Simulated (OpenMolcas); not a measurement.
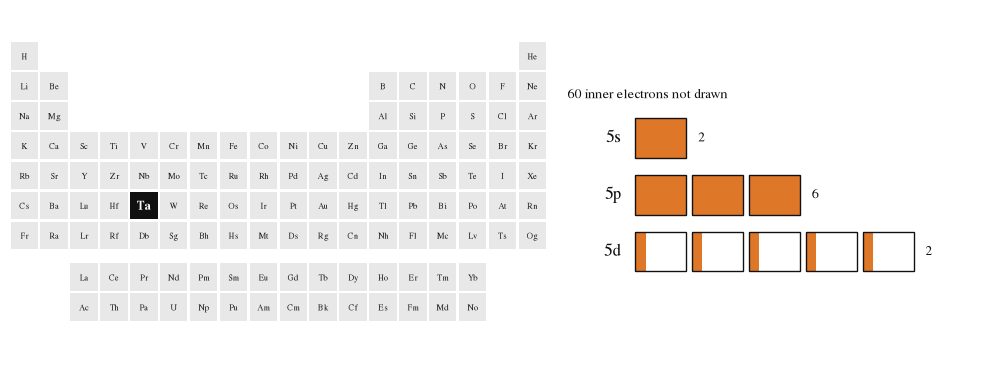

Figure 1. Left, the place of tantalum in the periodic table; right, the outer shells of the leading configuration of the lowest level: a box for each of the 2l + 1 orbitals, shaded by the share of the shell that is filled, with the electron count at the right.

Multiconfigurational calculation for Ta³⁺

- system: Ta³⁺.
- method: state-averaged SS-CASPT2, IPEA shift 0.25, imaginary shift 0.3 hartree, closed shells 5s 5p correlated, active space 2 electrons in the shell 5d, basis ANO-R2, X2C scalar Hamiltonian, spin-orbit coupling by RASSI with atomic mean-field integrals (OpenMolcas)

**Input file**
```
&GATEWAY
Coord
1

Ta 0.0 0.0 0.0
Basis=ANO-R2
Group=XYZ
NoMove
AngMom=0.0 0.0 0.0
AMFI
&SEWARD
&RASSCF
FileOrb=start.orb
Symmetry=1
Spin=3
nActEl=2 0 0
Inactive=15 19
Ras2=5 0
CIRoot=10 10 1
SDav=10
CIMx=300
Iter=120 100
PrWF=0.3
OrbListing=Nothing
MaxOrb=0
Atom
>>> COPY $Project.JobIph JOB001
&RASSCF
FileOrb=start.orb
Symmetry=1
Spin=1
nActEl=2 0 0
Inactive=15 19
Ras2=5 0
CIRoot=15 15 1
SDav=15
CIMx=300
Iter=120 100
PrWF=0.3
OrbListing=Nothing
MaxOrb=0
Atom
>>> COPY $Project.JobIph JOB002
&RASSI
NrOfJobIphs=2 10 15
1 2 3 4 5 6 7 8 9 10
1 2 3 4 5 6 7 8 9 10 11 12 13 14 15
IphNames
JOB001
JOB002
EJob
SpinOrbit
DIPRint=1.0
SOCoupling=1000.0
Subsets=2
MEES
Property=10
'ANGMOM' 1 'ANGMOM' 2 'ANGMOM' 3 'MLTPL  1' 1 'MLTPL  1' 2 'MLTPL  1' 3
'AMFI' 1 'AMFI' 2 'AMFI' 3 'MLTPL  2' 6
SOProperty=3
'ANGMOM' 1 'ANGMOM' 2 'ANGMOM' 3
>>> COPY JOB001 $Project.JobIph
&CASPT2
Multistate=10 1 2 3 4 5 6 7 8 9 10
Frozen=14 16
IPEA=0.25
Imaginary=0.3
MaxIter=60
WThr=0.0 0.3 0.05
PrWF=0.5
NoMix
>>> COPY JOB002 $Project.JobIph
&CASPT2
Multistate=15 1 2 3 4 5 6 7 8 9 10 11 12 13 14 15
Frozen=14 16
IPEA=0.25
Imaginary=0.3
MaxIter=60
WThr=0.0 0.3 0.05
PrWF=0.5
NoMix
```

The file start.orb holds starting orbitals from an earlier step. A driver script formed the levels outside the program, from RASSI's spin-orbit matrix and the CASPT2 energies (for multi-state variants, the effective Hamiltonian), averaged over the components of each term or state. The log and the time are those of the CASPT2 step.

Hardware: 1 CPU thread, shared host.

**The program's output (extracts)**
```
--- CASPT2 ---
Orbital specifications:
      -----------------------

      Symmetry species                           1   2
                                                ag  au
      Frozen orbitals                           14  16
      Inactive orbitals                          1   3
      Active orbitals                            5   0
      Secondary orbitals                        22  20
      Deleted orbitals                           0   0
      Number of basis functions                 42  39
Type of calculation                        MS-CASPT2
      Fock operator                              state-specific
      IPEA shift                                 0.25
      Real shift                                 0.00
      Imaginary shift                            0.30
      The input orbitals will be transformed to quasi-canonical
Reference energy:      -15598.5941645751
      E2 (Non-variational):      -0.1914212859
      Shift correction:          -0.0007247829
      E2 (Variational):          -0.1921460688
      Total energy:          -15598.7863106440
      Residual norm:              0.0000006376
      Reference weight:           0.96596
      Contributions to the CASPT2 correlation energy
      Active & Virtual Only:         -0.0035942133
      One Inactive Excited:          -0.0607827898
      Two Inactive Excited:          -0.1270442829
Reference energy:      -15598.5941645751
      E2 (Non-variational):      -0.1904124612
      Shift correction:          -0.0006979168
      E2 (Variational):          -0.1911103780
      Total energy:          -15598.7852749531
      Residual norm:              0.0000003379
      Reference weight:           0.96649
      Contributions to the CASPT2 correlation energy
      Active & Virtual Only:         -0.0034280462
      One Inactive Excited:          -0.0602317681
      Two Inactive Excited:          -0.1267526469
::    CASPT2 Root  1     Total energy: -15598.78631064
::    CASPT2 Root  2     Total energy: -15598.78527495
::    CASPT2 Root  3     Total energy: -15598.78612824
::    CASPT2 Root  4     Total energy: -15598.78566726
::    CASPT2 Root  5     Total energy: -15598.78574492
::    CASPT2 Root  6     Total energy: -15598.78672174
::    CASPT2 Root  7     Total energy: -15598.78655129
::    CASPT2 Root  8     Total energy: -15598.74272209
::    CASPT2 Root  9     Total energy: -15598.74272212
::    CASPT2 Root 10     Total energy: -15598.74272212
::    MS-CASPT2 Root  1     Total energy: -15598.78698051
::    MS-CASPT2 Root  2     Total energy: -15598.78668633
::    MS-CASPT2 Root  3     Total energy: -15598.78643419
::    MS-CASPT2 Root  4     Total energy: -15598.78591794
::    MS-CASPT2 Root  5     Total energy: -15598.78576092
::    MS-CASPT2 Root  6     Total energy: -15598.78539451
::    MS-CASPT2 Root  7     Total energy: -15598.78524505
::    MS-CASPT2 Root  8     Total energy: -15598.74271964
::    MS-CASPT2 Root  9     Total energy: -15598.74271430
::    MS-CASPT2 Root 10     Total energy: -15598.74271201
--- CASPT2 ---
Orbital specifications:
      -----------------------

      Symmetry species                           1   2
                                                ag  au
      Frozen orbitals                           14  16
      Inactive orbitals                          1   3
      Active orbitals                            5   0
      Secondary orbitals                        22  20
      Deleted orbitals                           0   0
      Number of basis functions                 42  39
Type of calculation                        MS-CASPT2
      Fock operator                              state-specific
      IPEA shift                                 0.25
      Real shift                                 0.00
      Imaginary shift                            0.30
      The input orbitals will be transformed to quasi-canonical
Reference energy:      -15598.5514347869
      E2 (Non-variational):      -0.2015044022
      Shift correction:          -0.0025725134
      E2 (Variational):          -0.2040769156
      Total energy:          -15598.7555117025
      Residual norm:              0.0000006079
      Reference weight:           0.95978
      Contributions to the CASPT2 correlation energy
      Active & Virtual Only:         -0.0123489879
      One Inactive Excited:          -0.0587581354
      Two Inactive Excited:          -0.1303972789
Reference energy:      -15598.5514347869
      E2 (Non-variational):      -0.2015069845
      Shift correction:          -0.0025725934
      E2 (Variational):          -0.2040795779
      Total energy:          -15598.7555143649
      Residual norm:              0.0000006084
      Reference weight:           0.95978
      Contributions to the CASPT2 correlation energy
      Active & Virtual Only:         -0.0123489852
      One Inactive Excited:          -0.0587612008
      Two Inactive Excited:          -0.1303967986
::    CASPT2 Root  1     Total energy: -15598.75551170
::    CASPT2 Root  2     Total energy: -15598.75551436
::    CASPT2 Root  3     Total energy: -15598.75554224
::    CASPT2 Root  4     Total energy: -15598.75552389
::    CASPT2 Root  5     Total energy: -15598.75553186
::    CASPT2 Root  6     Total energy: -15598.72847152
::    CASPT2 Root  7     Total energy: -15598.72819335
::    CASPT2 Root  8     Total energy: -15598.72791754
::    CASPT2 Root  9     Total energy: -15598.72897583
::    CASPT2 Root 10     Total energy: -15598.72775191
::    CASPT2 Root 11     Total energy: -15598.72804597
::    CASPT2 Root 12     Total energy: -15598.72835063
::    CASPT2 Root 13     Total energy: -15598.72862914
::    CASPT2 Root 14     Total energy: -15598.72827012
::    CASPT2 Root 15     Total energy: -15598.65292860
::    MS-CASPT2 Root  1     Total energy: -15598.75557197
::    MS-CASPT2 Root  2     Total energy: -15598.75555050
::    MS-CASPT2 Root  3     Total energy: -15598.75552175
::    MS-CASPT2 Root  4     Total energy: -15598.75551030
::    MS-CASPT2 Root  5     Total energy: -15598.75550888
::    MS-CASPT2 Root  6     Total energy: -15598.72909458
::    MS-CASPT2 Root  7     Total energy: -15598.72897525
::    MS-CASPT2 Root  8     Total energy: -15598.72883455
::    MS-CASPT2 Root  9     Total energy: -15598.72876210
::    MS-CASPT2 Root 10     Total energy: -15598.72825591
::    MS-CASPT2 Root 11     Total energy: -15598.72809157
::    MS-CASPT2 Root 12     Total energy: -15598.72772014
::    MS-CASPT2 Root 13     Total energy: -15598.72762273
::    MS-CASPT2 Root 14     Total energy: -15598.72721230
::    MS-CASPT2 Root 15     Total energy: -15598.65292614
```

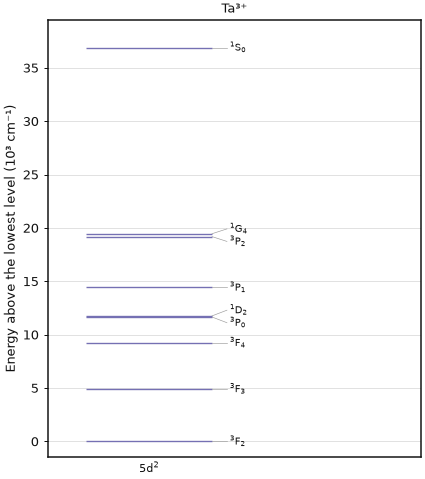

Figure 2. Level diagram of Ta³⁺ (tantalum, Z = 73). The lowest level is 5d² ³F₂. The first excited level, 5d² ³F₃, lies at 4,910 cm⁻¹. The ground term spreads over 9,240 cm⁻¹ in the order J = 2, 3, 4, a normal multiplet. All levels drawn have even parity, so no electric dipole line joins them. The leading LS term holds 89 % of a level on average. The ground level has g = 0.699. Spin-orbit coupling puts the ground level 6,150 cm⁻¹ below the lowest spin-free term.

```tsv
Configuration	Level	E (cm⁻¹)	Landé g
5d²	³F₂	0	0.699
5d²	³F₃	4,912	1.084
5d²	³F₄	9,237	1.235
5d²	³P₀	11,660	–
5d²	¹D₂	11,760	1.122
5d²	³P₁	14,420	1.501
5d²	³P₂	19,190	1.346
5d²	¹G₄	19,460	1.015
5d²	¹S₀	36,900	–
```

**Results in brief**

- outcome: converged; degenerate states are split by up to 318 cm⁻¹
- lowest level: 5d² ³F₂
- first excited level: 5d² ³F₃, 4,912 cm⁻¹
- energy of the lowest spin-free term: −15598.78606 hartree
- energy of the lowest spin-orbit level: −15598.81408 hartree
- CASPT2 correlation energy: −0.1919 hartree
- largest spread among components of a term: 317.5 cm⁻¹
- lowest reference weight: 0.950
- wall time: 7.9 s

**Notes**

The components of ³F, which symmetry makes degenerate, are split by 318 cm⁻¹ in CASPT2, and those of 1 more by over 50 cm⁻¹. This is an artefact; the levels of such states rest on averages and are uncertain by about as much. The run is of multi-state type; this report uses its single-state energies. Limits: only configurations of the active space are included.
